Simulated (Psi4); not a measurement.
# CHCl2F (dichlorofluoromethane): HF/def2-SVPD

Aim: the energy change on altering one bond length of CHCl2F (dichlorofluoromethane) at HF/def2-SVPD, from 2 runs. The job is set up through a QCSchema input.

The calculation is run with Psi4 1.11.

**What was measured.**

NIST CCCBDB quotes, for the gas: dipole moment 1.29 D.

How close the calculation comes is told below.

### 1 The molecule

The species is CHCl2F (5 atoms), meant as a singlet with charge 0. As SMILES, `FC(Cl)Cl`. The shape is that of a PBE0-D4/def2-TZVP optimisation.

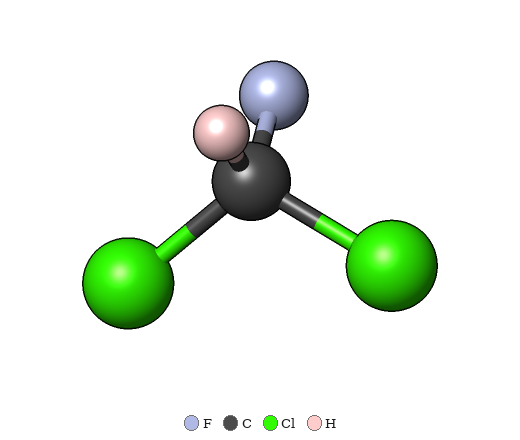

The structure, seen from a chosen angle (fluorine light blue, carbon dark grey, chlorine green, hydrogen pink).

### 2 The energy at HF/def2-SVPD

Input file input.json:

```json
{
 "schema_name": "qcschema_input",
 "schema_version": 1,
 "molecule": {
  "schema_name": "qcschema_molecule",
  "schema_version": 2,
  "symbols": ["F", "C", "Cl", "Cl", "H"],
  "geometry": [-1.11607225, 0.25038871, 2.32511902, 0.01209425, 0.18783878, 0.05801459, 2.75881117, -1.67580913, 0.23980625, -2.11724915, -0.99248416, -2.20549936, 0.55671332, 2.09079298, -0.49605311],
  "molecular_charge": 0,
  "molecular_multiplicity": 1,
  "fix_symmetry": "c1",
  "fix_com": true,
  "fix_orientation": true
 },
 "driver": "energy",
 "model": {
  "method": "hf",
  "basis": "def2-SVPD"
 },
 "keywords": {
  "puream": true,
  "e_convergence": 1e-09,
  "d_convergence": 1e-08,
  "scf_type": "pk"
 }
}
```

On the command line:

```console
$ psi4 --qcschema input.json -n 1 --memory 1600MB
```

stdout:

```text
[...]
  Running in c1 symmetry.
[...]
  Nuclear repulsion =  211.954260614538413
[...]
  Multiplicity = 1
[...]
  Nalpha       = 25
  Nbeta        = 25
[...]
    Number of basis functions: 105
[...]
   @RHF iter   1: -1056.40886489400032   -9.39609e-02   3.75143e-03 DIIS/ADIIS
[...]
   @RHF iter  11: -1056.48744643600116   -1.59162e-11   7.75733e-09 DIIS
[...]
    Orbital Energies [Eh]
    ---------------------
    Doubly Occupied:
       1A   -104.837614     2A   -104.837565     3A    -26.349167
       4A    -11.467798     5A    -10.598117     6A    -10.598102
       7A     -8.073221     8A     -8.073208     9A     -8.069526
      10A     -8.069524    11A     -8.069443    12A     -8.069437
      13A     -1.654785    14A     -1.207629    15A     -1.124306
      16A     -0.918046    17A     -0.791303    18A     -0.750553
      19A     -0.733925    20A     -0.613383    21A     -0.581481
      22A     -0.509976    23A     -0.486638    24A     -0.479883
      25A     -0.464736
[...]
  @RHF Final Energy: -1056.48744643600116
   => Energetics <=
    Nuclear Repulsion Energy =            211.9542606145384127
    One-Electron Energy =               -1882.0246823781228613
    Two-Electron Energy =                 613.5829753275831990
    Total Energy =                      -1056.4874464360011643
[...]
 Multipole Moments:
 ------------------------------------------------------------------------------------
     Multipole            Electronic (a.u.)      Nuclear  (a.u.)        Total (a.u.)
 ------------------------------------------------------------------------------------
 L = 1.  Multiply by 2.5417464519 to convert [e a0] to [Debye]
 Dipole X            :         -1.3015259            1.4911829            0.1896570
 Dipole Y            :         40.3644357          -39.8896619            0.4747738
 Dipole Z            :         12.3931644          -12.6386773           -0.2455129
 Magnitude           :                                                    0.5671477
[...]
```

The result, in JSON:

```text
{
 "driver": "energy",
 "model": {
  "method": "hf",
  "basis": "def2-SVPD"
 },
 "success": true,
 "return_result": -1056.4874464360012,
 "properties": {
  "calcinfo_nbasis": 105,
  "calcinfo_nmo": 105,
  "calcinfo_nalpha": 25,
  "calcinfo_nbeta": 25,
  "calcinfo_natom": 5,
  "nuclear_repulsion_energy": 211.9542606145384,
  "return_energy": -1056.4874464360012,
  "scf_one_electron_energy": -1882.0246823781229,
  "scf_two_electron_energy": 613.5829753275832,
  "scf_dipole_moment": [0.18965702989947286, 0.47477381443705013, -0.24551288753658618],
  "scf_total_energy": -1056.4874464360012,
  "scf_iterations": 11
 }
}
```

Wall time 9 s (1 thread of Intel Xeon Platinum 8259CL at 2.50GHz (Skylake/Cascade Lake), shared host); peak memory 0.41 GiB.

### 3 The distorted shape: energy and forces at HF/def2-SVPD

Input file job.json:

```json
{
 "schema_name": "qcschema_input",
 "schema_version": 1,
 "molecule": {
  "schema_name": "qcschema_molecule",
  "schema_version": 2,
  "symbols": ["F", "C", "Cl", "Cl", "H"],
  "geometry": [-1.68018573, 0.28166557, 3.4587336, 0.01209425, 0.18783878, 0.05801459, 2.75881117, -1.67580913, 0.23980625, -2.11724915, -0.99248416, -2.20549936, 0.55671332, 2.09079298, -0.49605311],
  "molecular_charge": 0,
  "molecular_multiplicity": 1,
  "fix_symmetry": "c1",
  "fix_com": true,
  "fix_orientation": true
 },
 "driver": "gradient",
 "model": {
  "method": "scf",
  "basis": "def2-SVPD"
 },
 "keywords": {
  "reference": "rhf",
  "puream": true,
  "e_convergence": 1e-09,
  "d_convergence": 1e-08,
  "scf_type": "pk",
  "scf_properties": ["DIPOLE", "QUADRUPOLE", "WIBERG_LOWDIN_INDICES"]
 }
}
```

On the command line:

```console
$ psi4 --qcschema job.json -n 1 --memory 1600MB
```

stdout:

```text
[...]
  Running in c1 symmetry.
[...]
  Nuclear repulsion =  193.149095605639644
[...]
  Multiplicity = 1
[...]
  Nalpha       = 25
  Nbeta        = 25
[...]
    Number of basis functions: 105
[...]
   @RHF iter   1: -1056.19043335001288   -5.79319e-01   5.31553e-03 DIIS/ADIIS
[...]
   @RHF iter  13: -1056.35858044911015   -1.25056e-11   8.69999e-09 DIIS
[...]
    Orbital Energies [Eh]
    ---------------------
    Doubly Occupied:
       1A   -104.883363     2A   -104.883310     3A    -26.236585
       4A    -11.518286     5A    -10.641935     6A    -10.641919
       7A     -8.117002     8A     -8.116989     9A     -8.113208
      10A     -8.113198    11A     -8.112950    12A     -8.112942
      13A     -1.429079    14A     -1.248790    15A     -1.155088
      16A     -0.912563    17A     -0.706509    18A     -0.655687
      19A     -0.608079    20A     -0.565750    21A     -0.563996
      22A     -0.521997    23A     -0.516581    24A     -0.497637
      25A     -0.490563
[...]
  @RHF Final Energy: -1056.35858044911015
   => Energetics <=
    Nuclear Repulsion Energy =            193.1490956056396442
    One-Electron Energy =               -1844.2873394446510247
    Two-Electron Energy =                 594.7796633899012022
    Total Energy =                      -1056.3585804491103772
[...]
 Multipole Moments:
 ------------------------------------------------------------------------------------
     Multipole            Electronic (a.u.)      Nuclear  (a.u.)        Total (a.u.)
 ------------------------------------------------------------------------------------
 L = 1.  Multiply by 2.5417464519 to convert [e a0] to [Debye]
 Dipole X            :          4.3997805           -3.5858384            0.8139421
 Dipole Y            :         39.7788323          -39.6081701            0.1706621
 Dipole Z            :          0.8608005           -2.4361460           -1.5753456
 Magnitude           :                                                    1.7813874
 L = 2.  Multiply by 1.3450342976 to convert [e a0^2] to [Debye ang]
 Quadrupole XX       :       -258.2365243          231.3123357          -26.9241886
 Quadrupole XY       :         46.1387039          -45.9540313            0.1846726
[...]
  -Total Gradient:
     Atom            X                  Y                   Z
    ------   -----------------  -----------------  -----------------
       1       -0.047055436830     0.001187841735     0.094163291985
       2        0.013444025335     0.027680881760    -0.019076646059
       3        0.027777464208    -0.014738022824    -0.015546257224
       4       -0.006913550891    -0.009881559063    -0.032944370027
       5        0.012747498194    -0.004249141608    -0.026596018687
[...]
```

The result, in JSON:

```text
{
 "driver": "gradient",
 "model": {
  "method": "scf",
  "basis": "def2-SVPD"
 },
 "success": true,
 "return_result": [-0.04705543682965945, 0.001187841735119071, 0.09416329198535198, 0.013444025335491688, 0.02768088175981387, -0.019076646058918456, 0.02777746420807492, -0.014738022824490632, -0.015546257223631267, -0.00691355089149337, -0.009881559063498996, -0.03294437002690817, 0.012747498194229878, -0.004249141608315965, -0.026596018687334938],
 "properties": {
  "calcinfo_nbasis": 105,
  "calcinfo_nmo": 105,
  "calcinfo_nalpha": 25,
  "calcinfo_nbeta": 25,
  "calcinfo_natom": 5,
  "nuclear_repulsion_energy": 193.14909560563964,
  "return_energy": -1056.3585804491101,
  "return_gradient": [-0.04705543682965945, 0.001187841735119071, 0.09416329198535198, 0.013444025335491688, 0.02768088175981387, -0.019076646058918456, 0.02777746420807492, -0.014738022824490632, -0.015546257223631267, -0.00691355089149337, -0.009881559063498996, -0.03294437002690817, 0.012747498194229878, -0.004249141608315965, -0.026596018687334938],
  "scf_one_electron_energy": -1844.287339444651,
  "scf_two_electron_energy": 594.7796633899012,
  "scf_dipole_moment": [0.8139420730032096, 0.17066213584681122, -1.5753455654368613],
  "scf_total_energy": -1056.3585804491101,
  "scf_total_gradient": [-0.04705543682965945, 0.001187841735119071, 0.09416329198535198, 0.013444025335491688, 0.02768088175981387, -0.019076646058918456, 0.02777746420807492, -0.014738022824490632, -0.015546257223631267, -0.00691355089149337, -0.009881559063498996, -0.03294437002690817, 0.012747498194229878, -0.004249141608315965, -0.026596018687334938],
  "scf_iterations": 13
 }
}
```

Run time: 20 s. Hardware: 1 thread of Intel Xeon Platinum 8259CL at 2.50GHz (Skylake/Cascade Lake), shared host; peak memory 0.42 GiB.

### 4 What came out

Level: HF/def2-SVPD.

```
                                                         quantity           value
                                        first shape: total energy  -1056.48745 Eh
                                       first shape: dipole moment          1.44 D
                                         first shape: HOMO energy       -12.65 eV
                                         first shape: LUMO energy         2.50 eV
                                       first shape: HOMO–LUMO gap        15.14 eV
                                    distorted shape: total energy  -1056.35858 Eh
                                   distorted shape: dipole moment          4.53 D
                                     distorted shape: HOMO energy       -13.35 eV
                                     distorted shape: LUMO energy         0.07 eV
                                   distorted shape: HOMO–LUMO gap        13.41 eV
                        distorted shape: largest force on an atom      5.413 eV/Å
energy change with the F1–C2 bond stretched from 1.340 to 2.011 Å        3.507 eV
```

**Reading.** With the F1–C2 bond stretched from 1.340 to 2.011 Å the energy rises by 3.51 eV (81 kcal/mol). The first shape isn't relaxed at this level, so the change isn't measured from a minimum. Experiment gives 1.29 D for the dipole moment (NIST CCCBDB), so the computed value is 0.15 D (12 %) too high.
